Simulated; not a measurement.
# Charge state +2 of Ge_Ca in CaO (Fm-3m), part 2 of 2

One charge state (+2) of a substitutional impurity in CaO (Fm-3m), run in a cell of 54 host atoms with 1 Ca taken out and 1 Ge put in.

Plane-wave PAW DFT, r2SCAN; relaxation and single points of a defect supercell at fixed charge in a uniform background.

So far: The structure; Relaxation, r2SCAN.

## 3. Levels and charges at this geometry

Level of this step: plane-wave PAW DFT, r2SCAN; single point of a charged defect supercell on the structure relaxed with r2SCAN; PAW set soft_1.

The relaxed structure is kept and the sampling changed to a 2×2×2 shifted mesh. This run also reports how far each state near the gap is spread.

The sampling is now a 2×2×2 shifted mesh.

Input file qp2.point/input.yaml:

```yaml
crystal:
  checkpoint: "../qp2.relax.run"
  host: checkpoint
total_charge: 2
basis:
  ecutwfc: 500
  xc_grid: 2
hamiltonian:
  xc: r2scan
  pseudopotentials: { kind: paw, paw: { folder: soft_1 } }
kpoints:
  mp_grid: { grid: [2, 2, 2], shift: [0.5, 0.5, 0.5] }
scf:
  occupations: { method: fermi_dirac, width: 0.01 }
  max_iter: 80
output:
  forces: true
  eigenvalues: true
  charged_corrections:
    epsilon: 3.85
    static_epsilon: 16.67
    defect_position: [0.666667, 0.666667, 0.333333]
  eigenstates: { localisation: true }
  populations: true
  band_densities: [{ bands: [v1, v1] }, { bands: [c1, c1] }]
  write_density: true
  write_potential: true
  volumetric_format: npy
checkpoint:
  read: "../qp2.relax.run"
  write: "../qp2.point.run"
  compress: false
  write_wavefunctions: false
  write_every: 100000
```

Launch:

```console
$ dft run input.yaml --threads 4 --pin off --max-ram 15073MiB --backend cpu --events-out ev --progress --plain --runs-dir out
```

Numbers of over 12 decimals in the logs are rounded to 6 here.

The program printed:

```text
[...]
crystal.checkpoint: the structure is that of <dir>, a `relax` run, at its step 6: its result, under r2scan at a charge of 2 e; 54 atoms read, 0 with a starting moment; crystal.structure_sha256 for this input is
[...]
Crystal: 54 atoms, lattice volume = 744.345 Å³
Basis set: ecut = 500 eV, 18883 PW (Γ), exchange–correlation on 150×150×150 points (8 copies of the dense FFT grid, shifted against one another)
Bands: 271, of which v1, the nominal top of the filled ones, is band 217 counted from 1 (216 counted from 0)
Symmetry: 1 space group operations
[...]
k-points: 4 of 8 (time reversal used)
[...]
Stability of the state it starts from, as read at its close in the unpolarized treatment: not read negative (Ritz values of 1 − χ₀K, real part plus size of imaginary part, from 1.0 to 1.7, by its mixing steps under no symmetry)
[...]
SCF iter   6: F=-67135.930535 eV  HF=-67135.930536 eV  |F-HF|=3.18e-8  |Δ(HF+E_count)|=   1.80e-7  Δρ=2.33e-6  dr2=3.16e-8  dr2_τ=3.85e-9  ethr=2.30e-11  ⟨swp⟩=18.2  Hψ=8668  notcnv=0
SCF 1 converged in 6 iterations: F = -67135.930535 eV  dr2 = 3.16e-8
[...]
SCF converged after 6 iterations
Free energy (F): -67135.930535 eV
[...]
Internal energy: -67135.930535 eV  (E = F + TS)
E sigma→0 (E₀):  -67135.930535 eV
Fermi energy:    9.354275 eV
[...]
--- Forces (eV/Å), atoms counted from 1 ---
  atom   1  Ca     0.00528358     0.00430455    -0.00106966
  atom   2  O      0.00333645     0.00179482    -0.00153200
  [... 6 atoms left out ...]
  atom   9  Ca     0.00674465    -0.00752877    -0.00040982
  [... 5 atoms left out ...]
  atom  15  Ca    -0.00552205    -0.00486873    -0.00426940
  [... 12 atoms left out ...]
  atom  28  O     -0.00116956    -0.00240777    -0.02500347
  [... 3 atoms left out ...]
  atom  32  O     -0.00130799    -0.02423720    -0.00215200
  [... 1 atom left out ...]
  atom  34  O      0.02498464     0.00015615     0.00142661
  [... 9 atoms left out ...]
  atom  44  O     -0.02389052    -0.00282327    -0.00176362
  [... 1 atom left out ...]
  atom  46  O      0.00191838     0.02372522     0.00199700
  atom  47  Ca     0.00054177    -0.00747931     0.00519794
  [... 2 atoms left out ...]
  atom  50  O      0.00143024     0.00129817     0.02369221
  atom  51  Ge     0.00072911    -0.00162339    -0.00029482
  [... 3 atoms left out ...]
  max |Σ_I F_I| component: 5.39e-2 eV/Å
--- Charged-cell corrections in eV (Makov–Payne, q = +2.000 e, ε = 3.850 of the electrons, 16.670 with the ions) ---
[...]
E_corr1          = +2.383980  (monopole, q²α_M/2εL)
  F Makov-Payne    = n/a  (the rows are of the electrons' constant alone; dft place-levels tells what screens the charge)
[...]
--- Band table (eV) ---
[...]
[... further k-points left out ...]
--- Löwdin populations: 54 sites ---
  site symbol       q [e]
     0     Ca      8.3266
     1      O      7.3569
  [... 6 atoms left out ...]
     8     Ca      8.3286
  [... 5 atoms left out ...]
    14     Ca      8.3286
  [... 12 atoms left out ...]
    27      O      7.1285
  [... 3 atoms left out ...]
    31      O      7.1288
  [... 1 atom left out ...]
    33      O      7.1286
  [... 9 atoms left out ...]
    43      O      7.1286
  [... 1 atom left out ...]
    45      O      7.1287
    46     Ca      8.3286
  [... 2 atoms left out ...]
    49      O      7.1286
    50     Ge     12.7233
  [... 3 atoms left out ...]
  spilling = 0.017059 (of n_electrons = 434.000000)
--- Band densities, each state counted as filled ---
  window                                       electrons  max residual (eV)  cut levels
  bands: [v1, v1]                               2.000000             1.4e-9           1
  bands: [c1, c1]                               2.000000             3.8e-4           0
```

Wall time 1.7 min (4 threads of Arm Neoverse V2, shared host); peak memory 4.7 GiB; 6.2 min of CPU time.

Under r2SCAN at a 2×2×2 shifted mesh the largest force component on this structure is 0.03 eV/Å.

States next to the filling edge at the first k-point, on the run's own zero (eigenstates.tsv). The participation number counts the atoms that a state is spread over, of 54; bands count from 0.

```tsv
spin	band	energy (eV)	occupation	participation	largest share on	share
both	211	7.122	2.00	18.0	O26	0.11
both	212	7.122	2.00	18.0	O26	0.11
both	213	7.144	2.00	20.9	O20	0.07
both	214	7.231	2.00	22.5	O52	0.07
both	215	7.374	2.00	23.2	O40	0.06
both	216	7.374	2.00	23.2	O52	0.06
both	217	11.328	0.00	15.0	Ge51	0.20
both	218	12.111	0.00	39.6	Ca7	0.05
both	219	12.111	0.00	39.6	Ca1	0.05
both	220	12.183	0.00	38.7	Ca1	0.05
both	221	12.571	0.00	43.2	Ca3	0.03
```

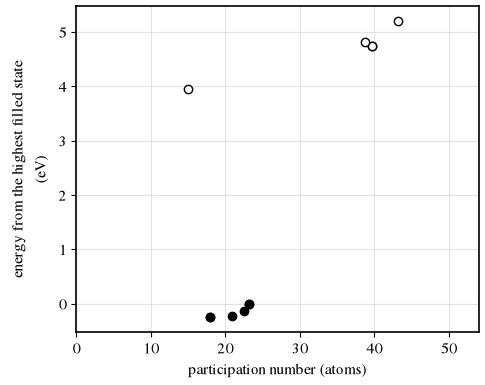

States next to the filling edge at the first k-point: energy against spread. Filled marks are occupied, open marks empty.

Under r2SCAN at the first k-point of a 2×2×2 shifted mesh, the highest filled state is spread over 23 of 54 atoms, and the lowest empty one, 3.95 eV above it, is spread over 15 of 54 atoms.

Valence electrons by atom (Löwdin), nearest atoms first, with the excess over far atoms of the same element, which can also hold differences between inequivalent host sites (the log counts sites from 0):

```tsv
atom	distance from the centre (Å)	electrons	excess
Ge51	0.01	12.723	-
O46	2.01	7.129	-0.228
O44	2.01	7.129	-0.228
O50	2.02	7.129	-0.228
O28	2.02	7.129	-0.228
O34	2.02	7.129	-0.228
O32	2.02	7.129	-0.228
Ca9	3.37	8.329	-0.003
```

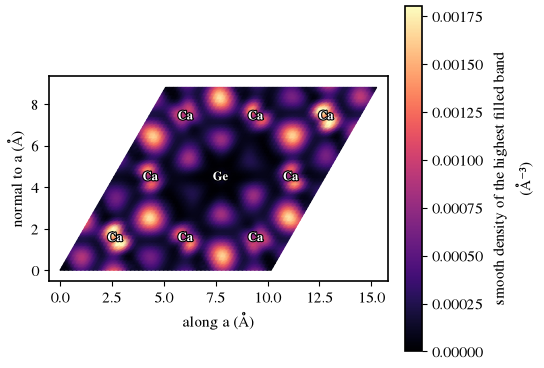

Smooth density of the highest filled band in the ac plane at fractional y = 0.667, through the centre, with atoms of Ca and Ge within 0.45 Å of it.

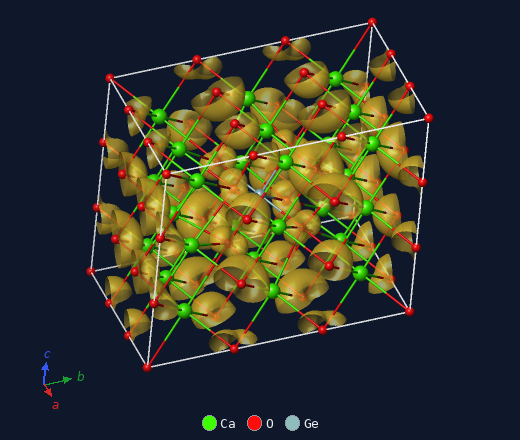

Surface of smooth density of the highest filled band = 0.0079 Å⁻³, which holds about 70 % of the integral of its size. Bonds to atoms that aren't drawn are left out.

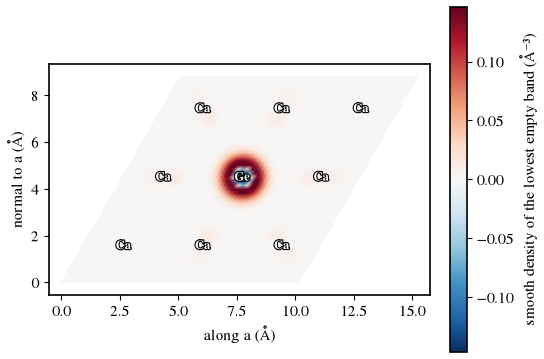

Smooth density of the lowest empty band in the ac plane at fractional y = 0.667, through the centre, with atoms of Ca and Ge within 0.45 Å of it.

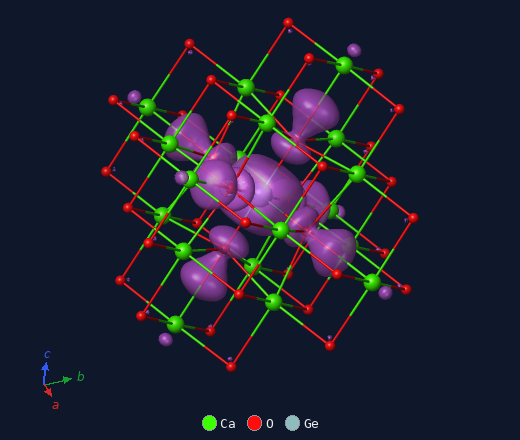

Surfaces of smooth density of the lowest empty band = ±0.013 Å⁻³, which hold about 50 % of the integral of its size. The two colours are the two signs. Atoms within 5.5 Å of the centre are drawn.

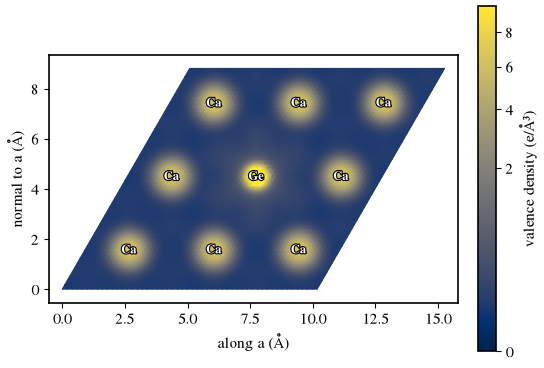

Valence density in the ac plane at fractional y = 0.667, through the centre, with atoms of Ca and Ge within 0.45 Å of it. It is the smooth field of the valence electrons, not physical close to the nuclei. The colour scale is stretched toward low values.

From the caveats of place-levels on the r2SCAN run of this state at a 2×2×2 shifted mesh, each cut to its opening words:

- charge +2: it parts from the run at its places by a charge that spreads by about 2.6 Å along one vector (1.4 Å or more is wide), by its potential at epsilon 3.85, taken [...]
- charge +2: its alignment with the host at atomic sites is doubtful: the cell is too small to show whether the defect's potential has decayed: take a larger one

## 4. Summary of results

```
charge                                                                 : +2
total moment                                                           : none, the run has no spin polarisation
energy gained in the first finished relaxation of this state as set up : 3.64 eV, from the randomly displaced start
largest displacement from the ideal sites                              : 0.38 Å
neighbours of Ge51                                                     : O 2.02, O 2.02, O 2.02, O 2.02, O 2.02, O 2.02 Å
move of Ge51 off its site                                              : 0.00 Å
highest filled state at the first k-point                              : spread over 23 of 54 atoms
lowest empty state at the first k-point                                : 3.95 eV above it, spread over 15 of 54 atoms
```

At charge +2 the cell relaxes by 3.64 eV from its start (a figure that depends in part on that start) in its first finished relaxation; after the last one (r2SCAN) atoms stand up to 0.38 Å from the ideal sites; at the first k-point the highest filled state is spread over 23 of 54 atoms and the lowest empty one lies 3.95 eV above it. place-levels (r2SCAN) holds charge +2 at 0 μB, and puts (+2/+1) at 2.16 eV (no change of the lowest state) above the valence top, with a gap of 4.20 eV. The energy fell by 3.636 eV from the randomly displaced start; against the sites as typed, O28 ends farthest off, by 0.38 Å, once the mean shift is taken out. Against a neutral run at the same places, place-levels reads the difference in charge as wide (2.58 Å where it is widest against the cell, wide from 1.44 Å); the carrier so read can be that of either run. What this leaves open: r2SCAN makes the gap too small and tends to spread out bound carriers.

[Logs are printed without paths, hosts, clocks, repeated set-up lines and the standing remarks that a program may print on its own settings, such as how far it seeks lower states.]

[Hosts, paths, dates, database ids (printed as entryN), source tags and the programs' standing remarks are cut or masked in the printed files.]

[A defect's name tells the site on which it was built; relaxed atoms can leave that site.]

[For some hosts the program warned that the k-mesh of the response run may be too coarse for force constants and the static dielectric constant; such warnings are not shown here.]
